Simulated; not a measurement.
# Run report: AlNi3, single-point calculation

The run: single-point calculation of AlNi3 (4 atoms in the cell). Method and program: DFT, PBEsol, dispersion d3bj, plane waves, PAW, spin-polarised.

The structure derives from a Materials Project entry. Figures and captions count atoms from 1; the log counts them from 0 in places.

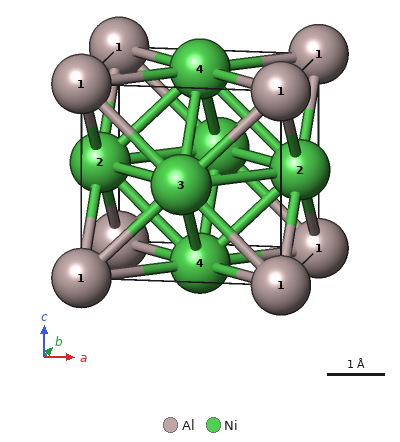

Fig. 1: The input geometry (ball-and-stick view of the cell of the calculation, seen slightly off an axis; atoms are numbered from 1 in the order of the input).

The input:
```yaml
crystal:
  lattice:
    - [3.5894741552, 0.0, 0.0]
    - [0.0, 3.493296262, 0.0]
    - [0.0, 0.0, 3.493296262]
  atoms:
    - { symbol: Al, position: [0.0, 0.0, 0.0] }
    - { symbol: Ni, position: [0.0, 0.5, 0.5], spin: 0.28 }
    - { symbol: Ni, position: [0.5, 0.0, 0.5], spin: 0.28 }
    - { symbol: Ni, position: [0.5, 0.5, 0.0], spin: 0.28 }
kpoints:
  mp_grid: { grid: [14, 14, 14] }
hamiltonian:
  xc: pbesol
  dispersion: d3bj
scf:
  occupations: { method: gaussian, width: 0.1 }
output:
  forces: true
  eigenvalues: true
  stress: true
magnetization:
  spin_polarized: true
accuracy: high
```

Launch command:
```bash
dft run input.yaml --threads 1 --pin off --max-ram 2560MiB --backend cpu --events-out ev --progress --plain --runs-dir out
```

What the program printed:
```
Engine: dft, x86_64-unknown-linux-gnu
Pseudopotentials: kind: paw
Pseudopotential: Al, paw, valence charge 3, recommended cutoff 420 eV (normal), Al.paw
Pseudopotential: Ni, paw, valence charge 18, recommended cutoff 420 eV (normal), Ni.paw
Functional definition: PBEsol
  exchange = pbesol_x
  correlation = pbesol_c
Crystal: 4 atoms, lattice volume = 43.803 Å³
Basis set: ecut = 420 eV, 863 PW (Γ), exchange–correlation on 54×54×54 points (8 copies of the dense FFT grid, shifted against one another)
Bands: 35, of which v1, the nominal top of the filled ones, is band 29 counted from 1 (28 counted from 0)
Symmetry: 16 space group operations
Space group: P4/mmm (ITA 123), of the structure as read, at distance tolerance 3.5e-5 Å
Magnetic group: BNS 123.339 (UNI 999), of the structure as read, at distance tolerance 3.5e-5 Å
k-points: 288 of 2744
Non-local potential: Al, projectors of the file, l = 0: 2, l = 1: 2, l = 2: 1
Non-local potential: Ni, projectors of the file, l = 0: 3, l = 1: 2, l = 2: 3, l = 3: 1
PAW form: soft (Blöchl's): semilocal exchange-correlation on the pseudo side does not see the compensation charge
PAW frozen core: Al, regenerated for the run's functional, and the local potential with it (the file was generated under x = pbe(κ = 0.804, μ = 0.2195149727645171), c = pbe(β = 0.06672455060314922))
PAW frozen core: Ni, regenerated for the run's functional, and the local potential with it (the file was generated under x = pbe(κ = 0.804, μ = 0.2195149727645171), c = pbe(β = 0.06672455060314922))
PAW one-centre angular grid: Al, 110 points (default); XC on 64 Gauss nodes
PAW one-centre angular grid: Ni, 590 points (default); XC on 64 Gauss nodes
Initial density: superposition of atomic densities (chi_scale 0.1, normalization cell)
Starting moments: Σ|m| = 0.84 μB on 3 of 4 sites
Initial wavefunctions: pseudopotential atomic-orbital guess
Functional: x = pbesol(κ = 0.804, μ = 0.12345679012345678), c = pbesol(β = 0.046)
SCF iter   1: F=—  HF=-17940.449983 eV  |F-HF|=—  |Δ(HF+E_count)|=         —  Δρ=5.74e-2 (↑5.74e-2 ↓5.23e-2)  dr2=2.85e0  dr2_m=2.14e-2  M=0.558 μB ∫|m|=0.669 μB  β_m=0.30  ethr=3.10e-3  ⟨swp⟩=5.0  Hψ=66280  notcnv=0
Mixer restart at iter 1: flushing history
preconditioner: auto → Kerker (q_TF=auto, 2.851 Å⁻¹)  [metal: Δε(μ)=0.000 eV  Ē_g=7.147 eV  σ=0.100 eV  W_gap=0.00  n_scr=18 (ndim 8)  ℏωp=32.2 eV  f_vac=0.000  D(μ)=3.70/eV (n_scr^D=32)]
spin=Collinear: Kerker preconditioning applied to the charge; magnetization (m = ρ↑ − ρ↓) channel mixes plain (no charge-response kernel on spin).
SCF iter   2: F=—  HF=-17939.544774 eV  |F-HF|=—  |Δ(HF+E_count)|=   9.05e-1  Δρ=2.48e-2 (↑2.48e-2 ↓1.88e-2)  dr2=3.69e-1  dr2_m=4.97e-2  M=0.837 μB ∫|m|=0.953 μB  β_m=0.28  ethr=3.10e-3  ⟨swp⟩=2.1  Hψ=34973  notcnv=0  defer=792
SCF iter   3: F=—  HF=-17940.589784 eV  |F-HF|=—  |Δ(HF+E_count)|=    1.05e0  Δρ=2.12e-2 (↑2.12e-2 ↓1.49e-2)  dr2=3.58e-1  dr2_m=2.97e-2  M=0.828 μB ∫|m|=0.956 μB  β_m=0.55  ethr=6.47e-4  ⟨swp⟩=2.7  Hψ=30840  notcnv=0  defer=792
SCF iter   4: F=—  HF=-17942.570646 eV  |F-HF|=—  |Δ(HF+E_count)|=    1.98e0  Δρ=2.16e-2 (↑2.04e-2 ↓2.16e-2)  dr2=6.80e-1  dr2_m=9.96e-4  M=0.730 μB ∫|m|=0.877 μB  β_m=0.82  ethr=6.28e-4  ⟨swp⟩=2.3  Hψ=32094  notcnv=0  defer=790
SCF iter   5: F=—  HF=-17942.953628 eV  |F-HF|=—  |Δ(HF+E_count)|=   3.83e-1  Δρ=9.20e-3 (↑9.20e-3 ↓4.25e-3)  dr2=7.02e-2  dr2_m=1.22e-2  M=0.661 μB ∫|m|=0.794 μB  β_m=0.77  ethr=6.28e-4  ⟨swp⟩=2.8  Hψ=35614  notcnv=0  defer=787
SCF iter   6: F=—  HF=-17942.957712 eV  |F-HF|=—  |Δ(HF+E_count)|=   4.08e-3  Δρ=8.80e-3 (↑2.33e-3 ↓8.80e-3)  dr2=1.85e-2  dr2_m=8.44e-3  M=0.638 μB ∫|m|=0.773 μB  β_m=0.88  ethr=1.23e-4  ⟨swp⟩=2.0  Hψ=33178  notcnv=0  defer=795
SCF iter   7: F=—  HF=-17942.968264 eV  |F-HF|=—  |Δ(HF+E_count)|=   1.06e-2  Δρ=7.29e-3 (↑5.95e-3 ↓7.29e-3)  dr2=4.63e-2  dr2_m=3.94e-4  M=0.681 μB ∫|m|=0.833 μB  β_m=0.60  ethr=3.24e-5  ⟨swp⟩=2.3  Hψ=38059  notcnv=0  defer=797
SCF iter   8: F=—  HF=-17942.961522 eV  |F-HF|=—  |Δ(HF+E_count)|=   6.74e-3  Δρ=2.41e-3 (↑2.41e-3 ↓6.08e-4)  dr2=2.01e-3  dr2_m=4.98e-4  M=0.681 μB ∫|m|=0.837 μB  β_m=0.80  ethr=3.24e-5  ⟨swp⟩=2.0  Hψ=35887  notcnv=0  defer=794
SCF iter   9: F=—  HF=-17942.963191 eV  |F-HF|=—  |Δ(HF+E_count)|=   1.67e-3  Δρ=1.21e-3 (↑1.21e-3 ↓2.34e-4)  dr2=5.08e-4  dr2_m=1.48e-4  M=0.682 μB ∫|m|=0.839 μB  β_m=0.90  ethr=3.53e-6  ⟨swp⟩=2.0  Hψ=27032  notcnv=0  defer=797
SCF iter  10: F=—  HF=-17942.963511 eV  |F-HF|=—  |Δ(HF+E_count)|=   3.20e-4  Δρ=1.52e-4 (↑1.39e-4 ↓1.52e-4)  dr2=2.63e-5  dr2_m=2.05e-7  M=0.681 μB ∫|m|=0.837 μB  β_m=0.95  ethr=8.91e-7  ⟨swp⟩=2.0  Hψ=28247  notcnv=0  defer=797
SCF iter  11: F=—  HF=-17942.963509 eV  |F-HF|=—  |Δ(HF+E_count)|=   1.62e-6  Δρ=1.52e-5 (↑1.47e-5 ↓1.52e-5)  dr2=2.70e-8  dr2_m=6.86e-8  M=0.681 μB ∫|m|=0.836 μB  β_m=0.98  ethr=4.61e-8  ⟨swp⟩=2.0  Hψ=28556  notcnv=0  defer=798
SCF iter  12: F=—  HF=-17942.963509 eV  |F-HF|=—  |Δ(HF+E_count)|=   3.83e-8  Δρ=5.75e-6 (↑3.17e-6 ↓5.75e-6)  dr2=1.35e-8  dr2_m=3.65e-9  M=0.681 μB ∫|m|=0.836 μB  β_m=0.99  ethr=4.73e-11  ⟨swp⟩=2.0  Hψ=36579  notcnv=0  defer=798
SCF iter  13: F=—  HF=-17942.963509 eV  |F-HF|=—  |Δ(HF+E_count)|=   8.61e-9  Δρ=3.37e-6 (↑2.30e-6 ↓3.37e-6)  dr2=1.16e-8  dr2_m=1.21e-10  M=0.681 μB ∫|m|=0.836 μB  β_m=0.95  ethr=2.37e-11  ⟨swp⟩=2.0  Hψ=26451  notcnv=0  defer=798
iter 14 met the thresholds in force, and the SCF goes on for the forces or the stress (scf.convergence.dr2_threshold)
SCF iter  14: F=-17942.963509 eV  HF=-17942.963509 eV  |F-HF|=3.66e-9  |Δ(HF+E_count)|=   1.11e-9  Δρ=2.12e-6 (↑1.63e-6 ↓2.12e-6)  dr2=4.33e-9  dr2_m=2.84e-11  M=0.681 μB ∫|m|=0.836 μB  β_m=0.98  ethr=2.04e-11  ⟨swp⟩=6.8  Hψ=71895  notcnv=0
SCF iter  15: F=—  HF=-17942.963509 eV  |F-HF|=—  |Δ(HF+E_count)|=  3.09e-10  Δρ=8.79e-7 (↑5.48e-7 ↓8.79e-7)  dr2=5.97e-10  dr2_m=1.38e-11  M=0.681 μB ∫|m|=0.836 μB  β_m=0.99  ethr=7.60e-12  ⟨swp⟩=1.7  Hψ=23651  notcnv=0
SCF iter  16: F=—  HF=-17942.963509 eV  |F-HF|=—  |Δ(HF+E_count)|=  2.55e-11  Δρ=2.80e-7 (↑2.49e-7 ↓2.80e-7)  dr2=7.84e-11  dr2_m=1.69e-13  M=0.681 μB ∫|m|=0.836 μB  β_m=0.95  ethr=1.05e-12  ⟨swp⟩=2.0  Hψ=27076  notcnv=0
SCF iter  17: F=—  HF=-17942.963509 eV  |F-HF|=—  |Δ(HF+E_count)|=  1.46e-11  Δρ=4.86e-8 (↑1.69e-8 ↓4.86e-8)  dr2=1.06e-12  dr2_m=1.40e-13  M=0.681 μB ∫|m|=0.836 μB  β_m=0.91  ethr=1.00e-12  ⟨swp⟩=1.0  Hψ=20160  notcnv=0
SCF iter  18: F=-17942.963509 eV  HF=-17942.963509 eV  |F-HF|=3.64e-12  |Δ(HF+E_count)|=    0.00e0  Δρ=2.52e-8 (↑1.78e-8 ↓2.52e-8)  dr2=6.10e-13  dr2_m=6.11e-15  M=0.681 μB ∫|m|=0.836 μB  ethr=1.00e-12  ⟨swp⟩=2.0  Hψ=57817  notcnv=0
SCF 1 converged in 18 iterations: F = -17942.963509 eV  dr2 = 6.10e-13
  greatest PAW one-centre occupation: 1.001 electrons in one spin orbital (limit 2), on the Ni atom at site 1 (counted from 0), in its partial waves of l = 1
```

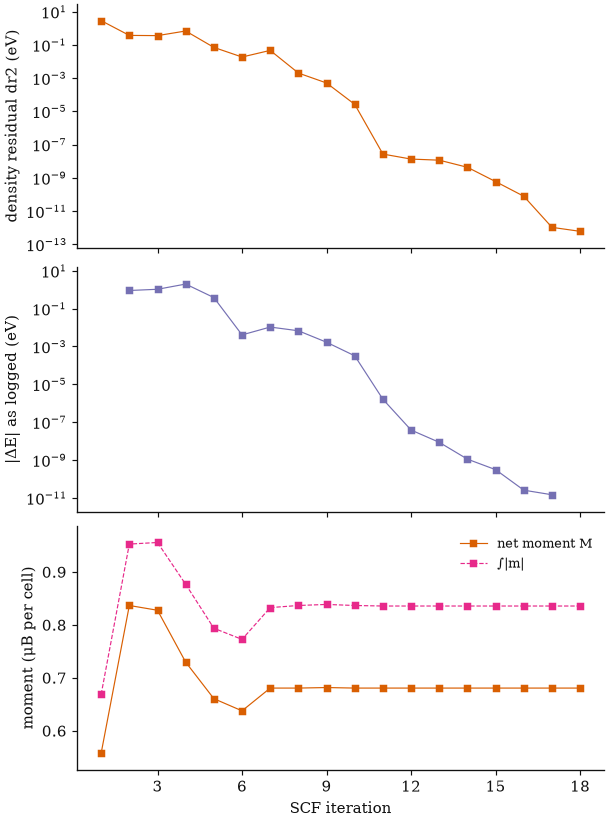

Fig. 2: Convergence of the self-consistent field: density residual dr2, size of the energy change and magnetic moment against the SCF iteration. The residual comes down, with one marked jump up, by a factor of about 2.5, at step 7. The net moment goes from 0.6 to 0.7 μB per cell.

```
SCF converged after 18 iterations
Magnetization: 0.6809 μB (28.8404 up, 28.1596 down)
Absolute magnetization: 0.8368 μB (∫|ρ↑−ρ↓|, with the PAW one-centre terms)
Spin contamination: 0.0082 ħ² per cell (⟨S²⟩ above its minimum at these occupations)
Per-site moments (μB) at R_I (Å): [(-0.014190212064152916, 1.01893005866595), (0.24469902041576636, 1.01893005866595), (0.2533255839211985, 1.01893005866595), (0.253325583921198, 1.01893005866595)]
Free energy (F): -17942.963509 eV
Harris-Foulkes:  -17942.963509 eV  (|F-HF|=3.64e-12)
Internal energy: -17942.945844 eV  (E = F + TS)
E sigma→0 (E₀):  -17942.954677 eV
Entropy (-TS):   -0.017665 eV (-4.416 meV/atom)
Fermi energy:    16.273715 eV
--- Per-component energies (eV) ---
  E_band       = -907.190919
  E_kinetic    = 879.813137
  E_local      = -11874.092777  (includes V_loc(G=0)·N_el)
  E_nonlocal   = 1919.781960
  E_hartree    = 5052.909852
  E_xc         = -296.163387
  E_vxc        = -361.496381  (∫ρ·V_xc dr)
  E_paw        = -5241.114784  (= ΣΔE_a)
  E_vpaw       = -1577.018000  (= ΣTr[D̂ρ^β])
  E_aug_tail   = 0.001466  (compensation charges beyond the density's cutoff)
  E_ewald      = -8382.973886
  E_disp       = -1.718430  (pairwise vdW)
  E_core_change = 0.611006  (= ΣΔE_core)
  E_smearing   = -0.017665  (= −TS)
  E_closure    = 0.000000  (closes the sum)
  Σ components = -17942.963509   (vs F -17942.963509, Δ=0.00e0)
--- Forces (eV/Å), atoms counted from 1 ---
  atom   1  Al    -0.00000000     0.00000000     0.00000000
  atom   2  Ni    -0.00000000     0.00000000     0.00000000
  atom   3  Ni     0.00000000     0.00000000     0.00000000
  atom   4  Ni     0.00000000     0.00000000     0.00000000
  max |Σ_I F_I| component: 1.26e-29 eV/Å
--- Stress (GPa, compression-positive) ---
       -9.280972      -0.000000       0.000000
       -0.000000      -6.306714       0.000000
        0.000000       0.000000      -6.306714
  P = ⅓ Tr σ = -7.2981 GPa (-72.981 kbar)
--- Band table (eV; the first three rows and the last of 576) ---
  k-point 0 ↑: bands = ["-86.5843", "-86.5528", "-86.5380", "-47.1802", "-47.1798", "-47.1798", "-47.1046", "-47.1046", "-47.0919", "-47.0337", "-47.0202", "-47.0202", "6.0496", "11.7534", "12.4301", "12.4775", "12.8253", "12.8253", "12.8390", "14.7820", "14.8927", "14.8927", "15.6498", "15.7865", "16.0340", "16.1931", "16.1931", "16.3030", "16.7016", "17.2883", "17.2883", "22.6961", "23.1340", "23.9052", "28.5013"]
  k-point 1 ↑: bands = ["-86.5841", "-86.5527", "-86.5383", "-47.1791", "-47.1788", "-47.1782", "-47.1047", "-47.1045", "-47.0922", "-47.0344", "-47.0221", "-47.0214", "6.1146", "11.7769", "12.4226", "12.4907", "12.8337", "12.8414", "12.8513", "14.7476", "14.8469", "14.8751", "15.6411", "15.7609", "15.9594", "16.0100", "16.1322", "16.1931", "17.0074", "17.0287", "17.5369", "22.7116", "23.3024", "24.1542", "28.2020"]
  k-point 2 ↑: bands = ["-86.5833", "-86.5526", "-86.5392", "-47.1760", "-47.1760", "-47.1734", "-47.1047", "-47.1041", "-47.0932", "-47.0366", "-47.0277", "-47.0246", "6.3088", "11.8255", "12.3179", "12.6085", "12.8578", "12.8871", "12.8879", "14.6525", "14.7188", "14.8243", "15.5737", "15.6639", "15.7133", "15.8332", "15.9390", "16.1933", "16.3895", "17.5992", "18.0659", "22.7195", "23.4873", "25.0491", "27.2314"]
  k-point 287 ↓: bands = ["-86.2680", "-86.2348", "-86.2348", "-46.9008", "-46.9008", "-46.8859", "-46.8652", "-46.7733", "-46.7733", "-46.7443", "-46.6891", "-46.6588", "10.5276", "12.3164", "12.3231", "12.3231", "14.0742", "14.0742", "14.1702", "14.3510", "14.3510", "14.4640", "15.0785", "15.1261", "15.1261", "15.3006", "15.4430", "15.9330", "16.3516", "16.4062", "16.4062", "19.9846", "20.4815", "20.6364", "20.6364"]
```

Summary:

```tsv
quantity	value
outcome	converged
space group (tolerance 0.01 Å)	P4/mmm (123)
electrons treated	57
free energy	−17942.9635 eV
Fermi energy	16.274 eV
gap on the k-point mesh	none (metallic)
net moment of the cell	0.68 μB
integrated absolute moment	0.84 μB
pressure	−7.30 GPa
largest force (length of the vector)	under 0.001 eV/Å
hardware	1 thread of Intel Xeon (Granite Rapids), 192 GiB of memory available, shared host
wall time	45 s
peak memory	0.92 GiB
```

Notes:

Settings chosen away from the usual ones: accuracy set to high; hamiltonian.dispersion set to d3bj; basis.ecutwfc removed. The cell is under a tension of 7.3 GPa at this level, so it is not at its equilibrium volume.
